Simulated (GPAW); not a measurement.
# AlAs: accuracy against cost in an optics calculation

Numerical settings are varied one series at a time, to find where the response of AlAs stops changing and what that costs.

Program: GPAW 26.7.0. Level of theory: DFT, PBE, plane-wave PAW (GPAW data sets), scalar-relativistic, RPA, optical limit. Results are calculated unless marked as measured.

### 1. The starting structure

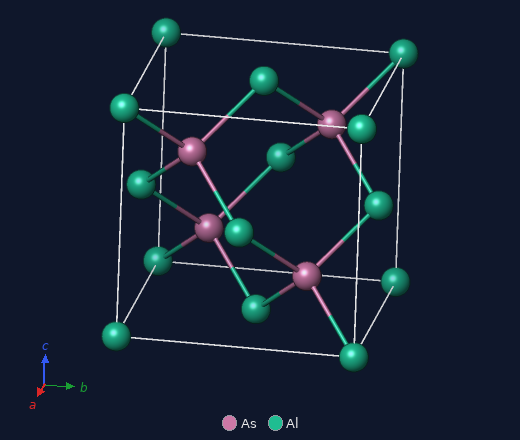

The cell as given, slightly off an axis (arsenic pink, aluminium teal). This picture shows the conventional cell, with its axes. Bonds to atoms that aren't drawn are left out. Some periodic images of atoms are drawn too.

### 2. Ground state

First the ground state: is it a metal or has it a gap?

gs.py

```python
from ase import Atoms
from ase.dft.bandgap import bandgap
from gpaw import GPAW, PW, FermiDirac

atoms = Atoms(['As', 'Al'],
              cell=[[0.000000000000, 2.830400000000, 2.830400000000],
                    [2.830400000000, 0.000000000000, 2.830400000000],
                    [2.830400000000, 2.830400000000, 0.000000000000]],
              scaled_positions=[[0.750000000000, 0.750000000000, 0.750000000000],
                                [0.000000000000, 0.000000000000, 0.000000000000]],
              pbc=[True, True, True])
atoms.calc = GPAW(mode=PW(500), xc='PBE', kpts={'size': (7, 7, 7), 'gamma': True},
                  occupations=FermiDirac(0.05), maxiter=150, txt='gs.txt')
print('energy (eV)', atoms.get_potential_energy())
print('Fermi level (eV)', atoms.calc.get_fermi_level())
print('valence electrons', atoms.calc.get_number_of_electrons())
print('gap (eV)', bandgap(atoms.calc, output=None)[0])
print('direct gap (eV)', bandgap(atoms.calc, direct=True, output=None)[0])
atoms.calc.write('gs.gpw')
```

On the command line:

```sh
OMP_NUM_THREADS=1 python gs.py
```

Numbers of over 12 decimals in the logs are rounded to 6 here.

Log:

```text
__  _  _
 | _ |_)|_||  |
 |__||  | ||/\| - 26.7.0

Versions:
  Python: 3.12.14
  ASE:    3.29.0
  Numpy:  2.5.5
  Scipy:  1.18.1
  Libxc:  7.0.0

Input parameters:
  mode=PW(ecut=500.0),
  kpts=MonkhorstPack(size=(7, 7, 7), gamma=True),
  maxiter=150,
  occupations=Occupations(name='fermi-dirac', width=0.05, fixmagmom=False),
  xc=XC(name='PBE')

Diagonalizing LCAO Hamiltonian
Converting LCAO to pw mode

[...]
|          6 |         8.603 |     0.000 |
|          7 |         8.603 |     0.000 |

Gap: 1.542 eV
Transition (v -> c):
  (s=0, k=0, n=3, [0.00, 0.00, 0.00]) -> (s=0, k=16, n=4, [0.43, 0.43, 0.00])
Direct/indirect transitions are different
Direct gap: 2.064 eV
Transition at: (s=0, k=0, n=3, [0.00, 0.00, 0.00])

--- standard output ---
energy (eV) -9.348281
Fermi level (eV) 5.066964
valence electrons 8.0
gap (eV) 1.541863
direct gap (eV) 2.063680
[key lines of the parts left out:]
Converged in 8 steps
Free energy:      -9.348281
dipole moment: (-6.366476, -6.366476, -6.366476)  # |e|*Ang
```

The job ended after 4.9 s (1 thread of Arm Neoverse V1, shared host; peak memory 0.13 GiB).

There is a gap, 1.54 eV on this mesh (points off the mesh can give less), so no carriers' term is needed.

### 3. Bands for the response

The response needs many more empty bands than the density does.

nscf.py

```python
from ase.dft.bandgap import bandgap
from gpaw import GPAW, FermiDirac

calc = GPAW('gs.gpw').fixed_density(kpts={'size': (11, 11, 11), 'gamma': True}, nbands=47, convergence={'bands': 41},
                                    occupations=FermiDirac(0.001), txt='nscf.txt')
print('gap (eV)', bandgap(calc, output=None)[0])
print('direct gap (eV)', bandgap(calc, direct=True, output=None)[0])
print('top band over the Fermi level (eV)', min(calc.get_eigenvalues(kpt=k)[40] for k in range(len(calc.get_ibz_k_points()))) - calc.get_fermi_level())
calc.write('full.gpw', mode='all')
```

On the command line:

```sh
OMP_NUM_THREADS=1 python nscf.py
```

Log:

```text
Diagonalizing LCAO Hamiltonian
Converting LCAO to pw mode
convergence criteria:
- Maximum integral of absolute [eigenst]ate change: 4e-08 eV^2 / valence electron
maximum number of iterations: 150

SCF iterations
|iter     |      energy | eigst |  dens |
|iter:   1||             | +4.12 |       |
|iter:   2||             | +2.79 |       |
|iter:   3||             | +1.82 |       |
[...]
|iter:  13||             | -6.62 |       |
|iter:  14||             | -7.04 |       |
|iter:  15||             | -7.50c|       |
SCF steps: 15
  __  _  _
 | _ |_)|_||  |
 |__||  | ||/\| - 26.7.0

Versions:
  Python: 3.12.14
  ASE:    3.29.0
  Numpy:  2.5.5
  Scipy:  1.18.1
  Libxc:  7.0.0

Input parameters:
  mode=PW(ecut=500.0),
  convergence={'bands': 41},
  gpts=array([21, 21, 21]),
  kpts=MonkhorstPack(size=(11, 11, 11), gamma=True),
  maxiter=150,
  nbands=47,
  occupations=Occupations(name='fermi-dirac', width=0.001, fixmagmom=False),
  parallel={},
  xc=XC(name='PBE')

--- standard output ---
gap (eV) 1.476547
direct gap (eV) 2.063680
top band over the Fermi level (eV) 40.750477
```

It took 86 s on 1 thread; peak memory 0.2 GiB.

### 4. Dielectric function, RPA

Transitions between filled and empty bands, summed over the zone, give the optical response, so mesh, band count and broadening shape it.

The induced potential is part of this response.

df.py

```python
from gpaw.response.df import DielectricFunction

df = DielectricFunction('full.gpw', frequencies={'type': 'nonlinear', 'domega0': 0.03, 'omega2': 8},
                        ecut=60,
                        eta=0.15,
                        nbands=41,
                        txt='df.txt')
for direction in ['x']:
    df.get_dielectric_function(xc='RPA', direction=direction, filename=f'df_{direction}.csv')
```

On the command line:

```sh
OMP_NUM_THREADS=1 python df.py
```

Log:

```text
Using integrator: PointIntegrator
NonLinearFrequencyDescriptor(from 0.000 to 57.539 eV, 483 points)
Nonperiodic BCs:  [False False False]
Using integrator: PointIntegrator
NonLinearFrequencyDescriptor(from 0.000 to 57.539 eV, 483 points)
Nonperiodic BCs:  [False False False]

Calculating chi0 body with:
    Ground state adapter containing:
    Number of spins: 1
    Number of kpoints: 1331
    Number of irreducible kpoints: 56
    Number of completely occupied states: 4
    Number of partially occupied states: 4

    Linear response parametrization:
    q_c: [0.0, 0.0, 0.0]
[...]
Calculating chi0 optical extensions with:
    Ground state adapter containing:
    Number of spins: 1
    Number of kpoints: 1331
    Number of irreducible kpoints: 56
    Number of completely occupied states: 4
    Number of partially occupied states: 4

    Linear response parametrization:
    Number of frequency points: 483
    Planewave cutoff: 60.0
    Number of bands: 41
    Number of planewaves: 59
    Broadening (eta): 0.15
Integrating chi0 head and wings.

Symmetries of q_c:
    Direct symmetries (Uq -> q): 24
    Indirect symmetries (TUq -> q): 24
In total 48 allowed symmetries.

56 groups of equivalent kpoints. 95.792637% reduction.

Integral kind: spectral function wings
```

Wall time 7.3 s (1 thread); peak memory 0.27 GiB.

Values under the direct gap are tails of Lorentzian lines. Im ε, E ∥ x against photon energy; read off at these points:

```csv
photon energy (eV),"Im ε, E ∥ x"
0.0,0
1.0,0.147
2.0,0.963
3.0,6.74
4.0,16.3
4.2,21.3
5.0,14.0
6.0,5.98
7.0,4.86
8.0,3.13
9.0,2.16
10.0,1.82
11.0,1.06
12.0,0.688
13.0,0.447
14.0,0.392
```

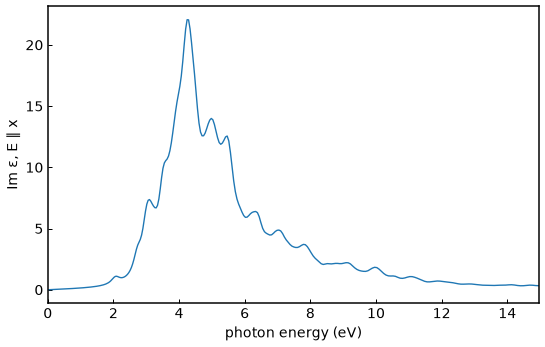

Im ε, E ∥ x, plotted against photon energy.

The Im ε, E ∥ x has its highest peak at 4.24 eV. 

### 5. K-mesh of the sum at mesh points

A plain sum over mesh points converges slowly, because sharp features of the joint density of states are sampled at few places.

Edit df.py of step 4 so:

```diff
@@ -5,3 +5,3 @@
                         eta=0.15,
-                        nbands=41,
+                        nbands=28,
                         txt='df.txt')
```

Each run of this series follows a band step on its own mesh, and only the first axis is run.

```
k-mesh of the sum at mesh points  electronic dielectric constant ε∞, mean over x, y and z (by symmetry where fewer were run)  against the last (%)  curve against the last (%)  time  memory (GiB)
                           4×4×4                                                                                       14.05                +63.31                        74.4  11 s          0.26
                           6×6×6                                                                                       10.04                +16.73                        39.4  18 s          0.26
                           7×7×7                                                                                       9.339                 +8.55                        32.6  21 s          0.26
                        11×11×11                                                                                       8.604                 +0.00                         0.0  94 s          0.27
```

The curve's departure is the area between Im ε of a run and of the last, over the area under the last, as far as both reach. Times are for 1 thread of Arm Neoverse V1, shared host, the bands' step included.

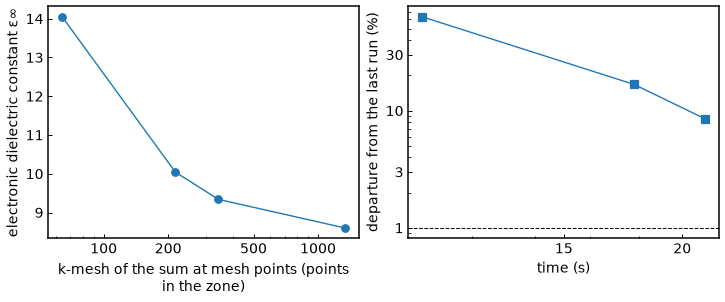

The result against the k-mesh of the sum at mesh points, and its departure from the last run against time; the dashed line marks 1 %.

The Im ε has structure finer than the step of the table below, so its rows give means over 1 eV, whole bins alone (the curve runs from 0 to 15.0 eV). Peaks (eV: height): 4×4×4 2.1: 12.2, 3.1: 40.1, 4.3: 47.9, 5.5: 18.3; 7×7×7 3.1: 16.4, 4.2: 31.5, 5.5: 11.0; 11×11×11 4.2: 22.1.

The runs together. The Im ε by photon energy; means over each step:

```
photon energy (eV)  4×4×4  7×7×7  11×11×11
                 1  0.539  0.217     0.157
                 2   5.63   1.54     0.809
                 3   18.9   7.73      5.56
                 4   25.0   19.0      16.0
                 5   11.6   7.86      13.1
                 6   5.86   8.75      7.19
                 7   1.96   5.53      4.45
                 8   1.77   2.21      2.96
                 9   4.01   2.18      2.05
                10   2.01   1.46      1.50
                11  0.821   1.01     0.969
                12  0.664  0.674     0.640
                13  0.510  0.453     0.426
                14  0.189  0.321     0.369
```

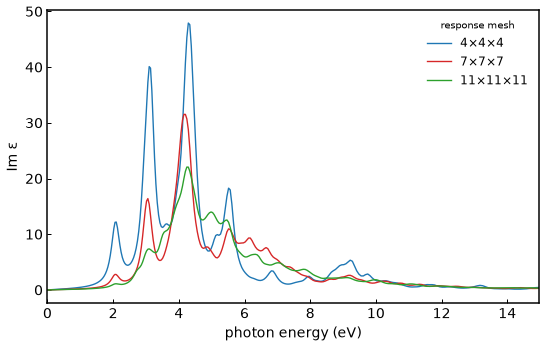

Im ε against photon energy.

The last two runs still differ by 8.6 %, so the k-mesh of the sum at mesh points isn't converged to 1 % within this series. The curve still moves by 33 % between the last two runs.

### 6. Number of bands

Each empty band adds transitions at higher energy and a little to the static response.

Edit df.py of step 5 so:

```diff
@@ -5,3 +5,3 @@
                         eta=0.15,
-                        nbands=28,
+                        nbands=7,
                         txt='df.txt')
```

The other runs of the series differ from it in this setting alone.

| number of bands | electronic dielectric constant ε∞, mean over x, y and z (by symmetry where fewer were run) | against the last (%) | main peak (eV) | time | memory (GiB) |
| --- | --- | --- | --- | --- | --- |
| 7 bands | 8.372 | -2.69 | 4.28 | 89 s | 0.25 |
| 10 bands | 8.53 | -0.85 | 4.27 | 90 s | 0.25 |
| 15 bands | 8.56 | -0.51 | 4.27 | 91 s | 0.26 |
| 26 bands | 8.591 | -0.14 | 4.27 | 92 s | 0.27 |
| 41 bands | 8.604 | +0.00 | 4.27 | 94 s | 0.27 |

Times are for 1 thread of Arm Neoverse V1, shared host, the bands' step included.

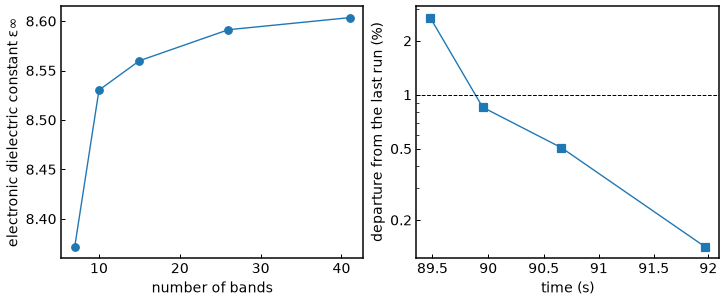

The result against the number of bands, and its departure from the last run against time; the dashed line marks 1 %.

The runs together. Table of Im ε by photon energy; read off at these points:

```
photon energy (eV)  7 bands  15 bands  41 bands
             0.000        0         0         0
             0.250   0.0311    0.0313    0.0316
             0.500   0.0641    0.0644    0.0650
             0.750    0.101     0.102     0.102
             1.000    0.145     0.146     0.147
             1.250    0.203     0.204     0.205
             1.500    0.287     0.288     0.290
             1.750    0.447     0.449     0.452
             2.000    0.954     0.958     0.963
             2.250    0.976     0.981     0.988
             2.500     1.52      1.53      1.54
             2.750     3.66      3.68      3.71
             3.000     6.65      6.69      6.74
             3.250     6.66      6.69      6.74
             3.500     9.56      9.65      9.75
             3.750     11.5      11.6      11.8
             4.000     15.7      16.0      16.3
             4.250     21.5      21.8      22.1
             4.290     21.6      21.8      22.0
             4.500     16.5      16.6      16.7
```

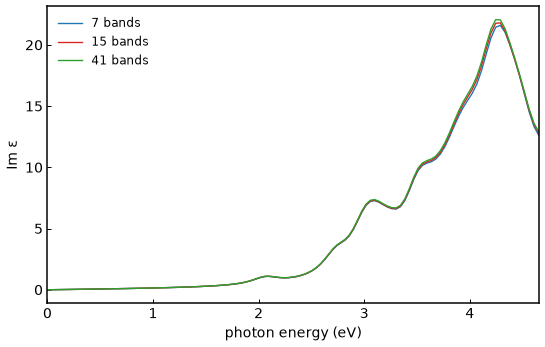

Im ε, plotted against photon energy.

From 10 bands on, the result stays within 1 % of the last run, at 96 % of its time.

### 7. Local-field cutoff

This series holds local fields. The dielectric matrix grows with this cutoff, and its cost grows faster.

df.py

```python
from gpaw.response.df import DielectricFunction

df = DielectricFunction('full.gpw', frequencies={'type': 'nonlinear', 'domega0': 0.03, 'omega2': 8},
                        ecut=10,
                        eta=0.15,
                        nbands=41,
                        txt='df.txt')
for direction in ['x']:
    df.get_dielectric_function(xc='RPA', direction=direction, filename=f'df_{direction}.csv')
```

The other runs of the series differ from it in this setting alone.

```csv
local-field cutoff,"electronic dielectric constant ε∞, mean over x, y and z (by symmetry where fewer were run)",against the last (%),main peak (eV),curve against the last (%),time,memory (GiB)
10 eV,9.862,+14.79,4.22,17.4,93 s,0.2
20 eV,8.956,+4.25,4.24,6.7,93 s,0.2
40 eV,8.818,+2.63,4.25,3.7,93 s,0.21
60 eV,8.604,+0.14,4.27,0.2,94 s,0.27
100 eV,8.592,+0.00,4.27,0.0,96 s,0.48
150 eV,8.591,+0.00,4.27,0.0,1.7 min,0.82
```

Times are for 1 thread of Arm Neoverse V1, shared host, the bands' step included.

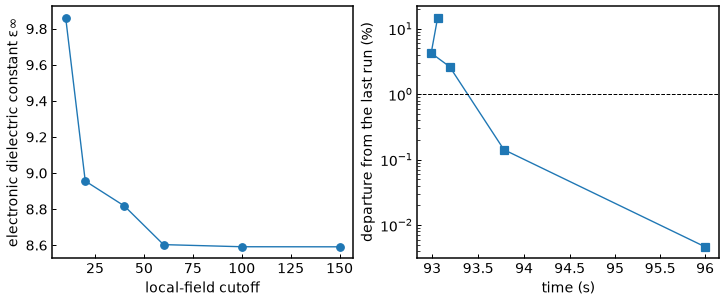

The result against the local-field cutoff, and its departure from the last run against time; the dashed line marks 1 %.

The runs together. Im ε against photon energy; read off at these points:

| photon energy (eV) | 10 eV | 60 eV | 150 eV |
| --- | --- | --- | --- |
| 0.0 | 0 | 0 | 0 |
| 1.0 | 0.177 | 0.147 | 0.147 |
| 2.0 | 1.08 | 0.963 | 0.961 |
| 3.0 | 7.99 | 6.74 | 6.72 |
| 4.0 | 21.9 | 16.3 | 16.2 |
| 4.2 | 27.9 | 21.3 | 21.2 |
| 5.0 | 16.7 | 14.0 | 13.9 |
| 6.0 | 6.72 | 5.98 | 5.98 |
| 7.0 | 5.13 | 4.86 | 4.86 |
| 8.0 | 2.71 | 3.13 | 3.13 |
| 9.0 | 2.02 | 2.16 | 2.16 |
| 10.0 | 1.41 | 1.82 | 1.82 |
| 11.0 | 0.862 | 1.06 | 1.06 |
| 12.0 | 0.555 | 0.688 | 0.689 |
| 13.0 | 0.377 | 0.447 | 0.448 |
| 14.0 | 0.389 | 0.392 | 0.392 |

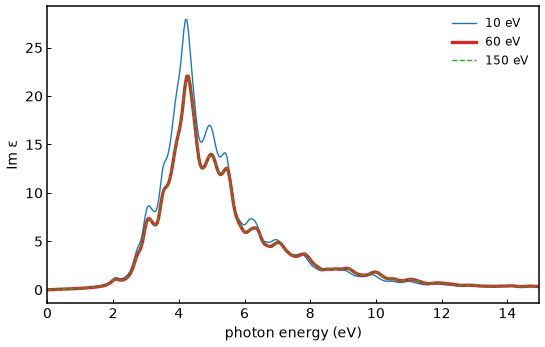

Im ε, plotted against photon energy.

From 60 eV on, the result stays within 1 % of the last run, at 94 % of its time. The whole curve is within 5 % from 40 eV on. The first run holds no local fields at all, since the cutoff lies under the shortest reciprocal vector.

### 8. What came out

```yaml
k_mesh_of_the_sum_at_mesh_points: not converged (8.604, 94 s)
number_of_bands: 10 bands (8.530, 90 s)
local_field_cutoff: 60 eV (8.604, 94 s)
```

Settings that hold the static response within 1 %: local-field cutoff: 60 eV; number of bands: 10 bands. Not converged here: k-mesh of the sum at mesh points. The static response is most sensitive to the k-mesh of the sum at mesh points, where the cheapest run is off by 63.3 %. For the whole curve within 5 %: local-field cutoff: 40 eV. Converging each setting alone doesn't prove that they hold together. Convergence concerns the numerics only. Excitons and phonon-assisted transitions are missing; PBE gaps are as a rule too small, which pulls the onset down and ε∞ up. The sum runs over mesh points, so small or evenly spaced maxima can still be ripples of the mesh.

[Machine, clock and banner lines and Python warnings are left out of the logs.]

[Logs are printed without paths, hosts, clocks, repeated set-up lines and the standing remarks that a program may print on its own settings, such as how far it seeks lower states.]

[Hosts, paths, dates, database ids (printed as entryN), source tags and the programs' standing remarks are cut or masked in the printed files.]
